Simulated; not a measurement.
**CHB (singlet): inputs that go wrong at distance B1–C2 = 2.993 Å**

2 inputs are run for CHB (singlet) as typed; the log has to tell whether the result can be used and what must change.

Computed with an electronic-structure code, Gaussian basis. Level: the settings change from run to run.

20 further runs of the same task are left out: 17 that didn't finish, 3 set aside as unsound or not needed.

## Step 1: What is computed

The geometry derives from a PBE0/def2-TZVP stationary point (not a proven minimum). One bond is set to the value named and the two fragments are kept rigid.

3 atoms, charge 0, spin multiplicity 1.

Atoms are counted from 1 here; the program's logs count them from 0.

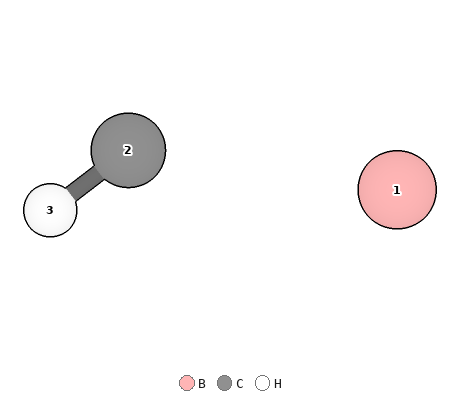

The structure; boron pink, carbon grey, hydrogen white; atoms are numbered from 1 in the order of the file.

Coordinates:

```mol
CHB
  3D, bonds by distance, orders not assigned

  3  1  0  0  0  0  0  0  0  0999 V2000
    0.0000    0.0774    2.2603 B   0  0
    0.0000   -0.3671   -0.6995 C   0  0
    0.0000    0.2898   -1.5607 H   0  0
  2  3  8  0
M  END
```

## Step 2: Input 1

in.yaml reads:

```yaml
crystal:
  periodic: [false, false, false]
  atoms:
    - {symbol: B, position_ang: [0.000000, 0.077350, 2.260280]}
    - {symbol: C, position_ang: [0.000000, -0.367128, -0.699532]}
    - {symbol: H, position_ang: [0.000000, 0.289778, -1.560749]}
basis:
  gaussian: {orbitals: STO-3G}
magnetization: {spin_polarized: false}
correlation: {method: mp2, frozen_orbitals: {B: 9}}
```

On the command line:

```bash
$ dft run in.yaml --threads 1 --pin off --events-out ev --progress --plain --max-ram 2393MiB
```

The program printed:

```text
Functional definition: HF
  name "HF"
  cite "Fock, Z. Phys. 61, 126 (1930) doi:10.1007/BF01340294"
  parent pbe
  exchange = exact_x
  correlation = 0
Error: "frozen_orbitals" has no count for C
```

Run time: 0.03 s. Hardware: 1 thread of Arm Neoverse V1, shared host.

Diagnosis: The run was refused. The frozen-orbital counts are incomplete or too large. To mend it, leave frozen_orbitals out, or give each element a count that its core has.

## Step 3: Input 2

in.yaml reads:

```yaml
crystal:
  periodic: [false, false, false]
  atoms:
    - {symbol: B, position_ang: [0.000000, 0.077350, 2.260280]}
    - {symbol: C, position_ang: [0.000000, -0.367128, -0.699532]}
    - {symbol: H, position_ang: [0.000000, 0.289778, -1.560749]}
basis:
  gaussian: {orbitals: 6-31G}
magnetization: {spin_polarized: false}
correlation: {method: ccsd_t, frozen_orbitals: {B: 9}}
```

The command is unchanged.

The program printed:

```text
Functional definition: HF
  name "HF"
  cite "Fock, Z. Phys. 61, 126 (1930) doi:10.1007/BF01340294"
  parent pbe
  exchange = exact_x
  correlation = 0
Error: "frozen_orbitals" has no count for C
```

It took 0.03 s on 1 thread of Arm Neoverse V1, shared host.

Diagnosis: The run was refused. The frozen-orbital counts are incomplete or too large. Cure: leave frozen_orbitals out, or give each element a count that its core has.

## Step 4: How the runs ended

```csv
input,level,ended,cause,time
1,MP2 on RHF/STO-3G,refused,the frozen-orbital counts are incomplete or too large,0.03 s
2,CCSD(T) on RHF/6-31G,refused,the frozen-orbital counts are incomplete or too large,0.03 s
```

2 refused.
